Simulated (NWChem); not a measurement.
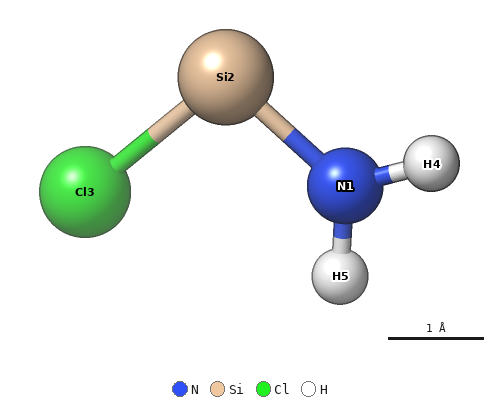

Figure 1. The structure as given in the input (ball-and-stick view, seen at a tilt; atoms are numbered from 1 in the order of the input).

# Polarizability calculation of SiNH2Cl (part 1 of 3)

The run: polarizability calculation of SiNH2Cl. Method and program: GAM/6-31G, RKS, COSMO-KS solvent water (NWChem 7.3.0).

The geometry comes from this level: PBE0-D4/def2-TZVP.

Input
```
echo
START calc
memory stack 880 mb heap 220 mb global 1100 mb
charge 0

GEOMETRY units angstroms noautosym nocenter noautoz
N       -0.148200       0.583400      -0.233900
Si      -0.116200      -0.341800       1.192600
Cl       0.649000      -2.124500       0.377300
H       -0.473300       1.538600      -0.227400
H        0.138600       0.270600      -1.150000
END

BASIS
* library 6-31G
END

COSMO
solvent water
do_cosmo_ks true
END

DFT
xc gga_x_gam gga_c_gam
grid coarse
END

PROPERTY
response 1 0.0773
END

TASK dft property
```

Run on 1 thread of AMD EPYC (Zen 3), 24 GiB of memory available, shared host.

Command:
```bash
nwchem calc.nw > calc.out
```

Output
```
============================== echo of input deck ==============================
echo
START calc
memory stack 880 mb heap 220 mb global 1100 mb
charge 0

GEOMETRY units angstroms noautosym nocenter noautoz
N       -0.148200       0.583400      -0.233900
Si      -0.116200      -0.341800       1.192600
Cl       0.649000      -2.124500       0.377300
H       -0.473300       1.538600      -0.227400
H        0.138600       0.270600      -1.150000
END

BASIS
* library 6-31G
END

COSMO
solvent water
do_cosmo_ks true
END

DFT
xc gga_x_gam gga_c_gam
grid coarse
END

PROPERTY
response 1 0.0773
END

TASK dft property
================================================================================

             Northwest Computational Chemistry Package (NWChem) 7.3.0
             --------------------------------------------------------

           Job information
           ---------------

    nwchem branch   = 7.3.0
    use scalapack   = T
    input           = calc.nw
    prefix          = calc.
    data base       = ./calc.db
    status          = startup
    nproc           =        1

           Memory information
           ------------------

    heap     =     28835840 doubles =      220.0 Mbytes
    stack    =    115343357 doubles =      880.0 Mbytes
    global   =    144179200 doubles =     1100.0 Mbytes (distinct from heap & stack)
    total    =    288358397 doubles =     2200.0 Mbytes
    verify   = yes
    hardfail = no

           Directory information
           ---------------------

  0 permanent = .
  0 scratch   = .

                                NWChem Input Module
                                -------------------

 Scaling coordinates for geometry "geometry" by  1.889725989
 (inverse scale =  0.529177249)

                             Geometry "geometry" -> ""
                             -------------------------

 Output coordinates in angstroms (scale by  1.889725989 to convert to a.u.)

  No.       Tag          Charge          X              Y              Z
 ---- ---------------- ---------- -------------- -------------- --------------
    1 N                    7.0000    -0.14820000     0.58340000    -0.23390000
    2 Si                  14.0000    -0.11620000    -0.34180000     1.19260000
    3 Cl                  17.0000     0.64900000    -2.12450000     0.37730000
    4 H                    1.0000    -0.47330000     1.53860000    -0.22740000
    5 H                    1.0000     0.13860000     0.27060000    -1.15000000

      Atomic Mass
      -----------

      N                 14.003070
      Si                27.976930
      Cl                34.968850
      H                  1.007825

 Effective nuclear repulsion energy (a.u.)     131.3903283161

            Nuclear Dipole moment (a.u.)
            ----------------------------
        X                 Y               Z
 ---------------- ---------------- ----------------
    15.1822475649   -66.1568502164    37.9755555213

            XYZ format geometry
            -------------------
     5
 geometry
 N                    -0.14820000     0.58340000    -0.23390000
 Si                   -0.11620000    -0.34180000     1.19260000
 Cl                    0.64900000    -2.12450000     0.37730000
 H                    -0.47330000     1.53860000    -0.22740000
 H                     0.13860000     0.27060000    -1.15000000

 ==============================================================================
                                internuclear distances
 ------------------------------------------------------------------------------
       center one      |      center two      | atomic units |  angstroms
 ------------------------------------------------------------------------------
    2 Si               |   1 N                |     3.21360  |     1.70056
    3 Cl               |   2 Si               |     3.97663  |     2.10434
    4 H                |   1 N                |     1.90679  |     1.00903
    5 H                |   1 N                |     1.90791  |     1.00962
 ------------------------------------------------------------------------------
                         number of included internuclear distances:          4
 ==============================================================================

 ==============================================================================
                                 internuclear angles
 ------------------------------------------------------------------------------
        center 1       |       center 2       |       center 3       |  degrees
 ------------------------------------------------------------------------------
    2 Si               |   1 N                |   4 H                |   121.04
    2 Si               |   1 N                |   5 H                |   125.96
    4 H                |   1 N                |   5 H                |   113.00
    1 N                |   2 Si               |   3 Cl               |    98.21
 ------------------------------------------------------------------------------
                            number of included internuclear angles:          4
 ==============================================================================

 Summary of "ao basis" -> "" (cartesian)
 ------------------------------------------------------------------------------
       Tag                 Description            Shells   Functions and Types
 ---------------- ------------------------------  ------  ---------------------
 *                           6-31G                    on all atoms

                              NWChem Property Module
                              ----------------------

                                 NWChem DFT Module
                                 -----------------

                      Basis "ao basis" -> "ao basis" (cartesian)
                      -----
  [basis functions not shown]

 Summary of "ao basis" -> "ao basis" (cartesian)
 ------------------------------------------------------------------------------
       Tag                 Description            Shells   Functions and Types
 ---------------- ------------------------------  ------  ---------------------
 N                           6-31G                   5        9   3s2p
 Si                          6-31G                   7       13   4s3p
 Cl                          6-31G                   7       13   4s3p
 H                           6-31G                   2        2   2s

 Summary of "ao basis" -> "ao basis" (cartesian)
 ------------------------------------------------------------------------------
       Tag                 Description            Shells   Functions and Types
 ---------------- ------------------------------  ------  ---------------------
 N                           6-31G                   5        9   3s2p
 Si                          6-31G                   7       13   4s3p
 Cl                          6-31G                   7       13   4s3p
 H                           6-31G                   2        2   2s

 in cosmo_initialize ...
 calling solv_data for solv:h2o

 solvent parameters
 solvname_short: h2o
 solvname_long:  water
 dielec:       78.4000

          ---------------
          -cosmo- solvent
          ---------------
 Cosmo: Klamt-Schuurmann, doi: 10.1039/P29930000799
 SES surface, doi: 10.1002/jcc.540151009, ??
 dielectric constant -eps-     =  78.40
 screen = (eps-1)/(eps+1/2)    =   0.98099
 surface charge correction     = scale

  solvent excluded surface
 --------------------------

 ---------- ATOMIC COORDINATES (A.U.) ------------ VDWR(ANG.) --
     1   -0.28005739    1.10246614   -0.44200691     1.830
     2   -0.21958616   -0.64590834    2.25368721     2.457
     3    1.22643217   -4.01472286    0.71299362     2.050
     4   -0.89440731    2.90753241   -0.42972369     1.300
     5    0.26191602    0.51135985   -2.17318489     1.300
 number of -cosmo- surface points =      552
 molecular surface =    108.512 angstrom**2
 molecular volume  =     94.934 angstrom**3
 G(cav/disp)       =      1.403 kcal/mol
 -lineq- algorithm             =   0
 solvent radius (ang.)         =   0.500
 atomic radii =
 --------------
    1  7.000  1.830
    2 14.000  2.457
    3 17.000  2.050
    4  1.000  1.300
    5  1.000  1.300
 ...... end of -cosmo- initialization ......

  Caching 1-el integrals

            General Information
            -------------------
          SCF calculation type: DFT
          Wavefunction type:  closed shell.
          No. of atoms     :     5
          No. of electrons :    40
           Alpha electrons :    20
            Beta electrons :    20
          Charge           :     0
          Spin multiplicity:     1
          Use of symmetry is: off; symmetry adaption is: off
          Maximum number of iterations:  50
          AO basis - number of functions:    39
                     number of shells:    23
          Convergence on energy requested:  1.00D-06
          Convergence on density requested:  1.00D-05
          Convergence on gradient requested:  5.00D-04

              XC Information
              --------------
          Using LibXC version      7.1.2
                                         gga_x_gam  1.000
                                         gga_c_gam  1.000

             Grid Information
             ----------------
          Grid used for XC integration:  coarse
          Radial quadrature: Mura-Knowles
          Angular quadrature: Lebedev.
          Tag              B.-S. Rad. Rad. Pts. Rad. Cut. Ang. Pts.
          ---              ---------- --------- --------- ---------
          N                   0.65       35           8.0       302
          Si                  1.10       70           7.0       302
          Cl                  1.00       70          10.0       302
          H                   0.35       35          10.0       302
          Grid pruning is: on
          Number of quadrature shells:   245
          Spatial weights used:  Erf1

          Convergence Information
          -----------------------
          Convergence aids based upon iterative change in
          total energy or number of iterations.
          Levelshifting, if invoked, occurs when the
          HOMO/LUMO gap drops below (HL_TOL):  1.00D-02
          DIIS, if invoked, will attempt to extrapolate
          using up to (NFOCK): 10 stored Fock matrices.

                    Damping( 0%)  Levelshifting(0.5)       DIIS
                  --------------- ------------------- ---------------
          dE  on:    start            ASAP                start
          dE off:    2 iters         50 iters            50 iters

      Screening Tolerance Information
      -------------------------------
          Density screening/tol_rho:  1.00D-10
          AO Gaussian exp screening on grid/accAOfunc:  14
          CD Gaussian exp screening on grid/accCDfunc:  20
          XC Gaussian exp screening on grid/accXCfunc:  20
          Schwarz screening/accCoul:  1.00D-08

      Superposition of Atomic Density Guess
      -------------------------------------

 Sum of atomic energies:        -803.55809356

      Non-variational initial energy
      ------------------------------

 Total energy =    -804.371807
 1-e energy   =   -1371.674897
 2-e energy   =     435.912762
 HOMO         =      -0.263821
 LUMO         =      -0.015478

   Time after variat. SCF:      0.3
   Time prior to 1st pass:      0.3

 Grid_pts file          = ./calc.gridpts.0
 Record size in doubles =  12289        No. of grid_pts per rec  =   3070
 Max. records in memory =     28        Max. recs in file   = *********

           Memory utilization after 1st SCF pass:
           Heap Space remaining (MW):        0.00                  88
          Stack Space remaining (MW):      115.34           115342964

   convergence    iter        energy       DeltaE   RMS-Dens  Diis-err    time
 ---------------- ----- ----------------- --------- --------- ---------  ------
     COSMO gas phase
 d= 0,ls=0.0,diis     1   -805.5098065351 -9.37D+02  3.24D-02  2.79D-01     0.6
 d= 0,ls=0.0,diis     2   -805.4199875066  8.98D-02  2.18D-02  8.79D-01     0.9
 d= 0,ls=0.0,diis     3   -805.5472684429 -1.27D-01  7.93D-03  6.58D-02     1.1
 d= 0,ls=0.0,diis     4   -805.5535897221 -6.32D-03  4.25D-03  1.68D-02     1.4
 d= 0,ls=0.0,diis     5   -805.5567749427 -3.19D-03  6.75D-04  2.21D-04     1.7
  Resetting Diis
 d= 0,ls=0.0,diis     6   -805.5568101870 -3.52D-05  1.94D-04  2.03D-05     2.0
 d= 0,ls=0.0,diis     7   -805.5568151424 -4.96D-06  3.84D-05  1.34D-07     2.3
 d= 0,ls=0.0,diis     8   -805.5568150567  8.56D-08  2.07D-05  6.51D-07     2.6
 d= 0,ls=0.0,diis     9   -805.5568151754 -1.19D-07  3.97D-06  1.78D-08     2.8

           Memory utilization after 1st SCF pass:
           Heap Space remaining (MW):        0.00                  88
          Stack Space remaining (MW):      115.34           115342964

   convergence    iter        energy       DeltaE   RMS-Dens  Diis-err    time
 ---------------- ----- ----------------- --------- --------- ---------  ------
     COSMO solvation phase
 d= 0,ls=0.0,diis     1   -805.5649679322 -8.15D-03  6.35D-03  2.82D-03     3.4
 d= 0,ls=0.0,diis     2   -805.5656665568 -6.99D-04  2.00D-03  5.21D-03     4.0
 d= 0,ls=0.0,diis     3   -805.5664847857 -8.18D-04  5.31D-04  8.55D-04     4.6
 d= 0,ls=0.0,diis     4   -805.5665605575 -7.58D-05  3.30D-04  1.17D-04     5.1
 d= 0,ls=0.0,diis     5   -805.5665759371 -1.54D-05  1.03D-04  1.08D-05     5.7
 d= 0,ls=0.0,diis     6   -805.5665777571 -1.82D-06  2.24D-05  2.19D-07     6.3
 d= 0,ls=0.0,diis     7   -805.5665778196 -6.25D-08  1.35D-06  6.90D-10     6.8

         Total DFT energy =     -805.566577819573
      One electron energy =    -1374.633934473123
           Coulomb energy =      494.464723957295
    Exchange-Corr. energy =      -56.902465890645
 Nuclear repulsion energy =      131.390328316113

             COSMO energy =        0.114770270788

 Numeric. integr. density =       39.999966277538

     Total iterative time =      6.6s

                                   COSMO solvation results
                                   -----------------------

                 gas phase energy =      -805.556815175415
                 sol phase energy =      -805.566577819573
 (electrostatic) solvation energy =         0.009762644158 (    6.13 kcal/mol)

                       DFT Final Molecular Orbital Analysis
                       ------------------------------------

 Vector    1  Occ=2.000000D+00  E=-1.004483D+02
              MO Center=  6.5D-01, -2.1D+00,  3.8D-01, r^2= 3.1D-03
   Bfn.  Coefficient  Atom+Function         Bfn.  Coefficient  Atom+Function
  ----- ------------  ---------------      ----- ------------  ---------------
    23      0.996146  3 Cl s

 Vector    2  Occ=2.000000D+00  E=-6.534580D+01
              MO Center= -1.2D-01, -3.4D-01,  1.2D+00, r^2= 4.7D-03
   Bfn.  Coefficient  Atom+Function         Bfn.  Coefficient  Atom+Function
  ----- ------------  ---------------      ----- ------------  ---------------
    10      0.996787  2 Si s

 Vector    3  Occ=2.000000D+00  E=-1.402284D+01
              MO Center= -1.5D-01,  5.8D-01, -2.3D-01, r^2= 2.0D-02
   Bfn.  Coefficient  Atom+Function         Bfn.  Coefficient  Atom+Function
  ----- ------------  ---------------      ----- ------------  ---------------
     1      0.995295  1 N  s                  2      0.029719  1 N  s

 Vector    4  Occ=2.000000D+00  E=-9.272633D+00
              MO Center=  6.5D-01, -2.1D+00,  3.8D-01, r^2= 6.5D-02
   Bfn.  Coefficient  Atom+Function         Bfn.  Coefficient  Atom+Function
  ----- ------------  ---------------      ----- ------------  ---------------
    24      1.029266  3 Cl s                 23     -0.287214  3 Cl s
    28      0.032979  3 Cl s

 Vector    5  Occ=2.000000D+00  E=-7.122193D+00
              MO Center=  6.5D-01, -2.1D+00,  3.8D-01, r^2= 5.7D-02
   Bfn.  Coefficient  Atom+Function         Bfn.  Coefficient  Atom+Function
  ----- ------------  ---------------      ----- ------------  ---------------
    26      0.840721  3 Cl py                27      0.386107  3 Cl pz
    25     -0.361222  3 Cl px

 Vector    6  Occ=2.000000D+00  E=-7.115289D+00
              MO Center=  6.5D-01, -2.1D+00,  3.8D-01, r^2= 5.7D-02
   Bfn.  Coefficient  Atom+Function         Bfn.  Coefficient  Atom+Function
  ----- ------------  ---------------      ----- ------------  ---------------
    25      0.924866  3 Cl px                26      0.313772  3 Cl py
    27      0.182041  3 Cl pz
```

The NWChem run behind this (5 atoms in its input) took 15 s (wall time) on one thread of AMD EPYC 7B13 (Zen 3). The machine was shared, so the time is rough.
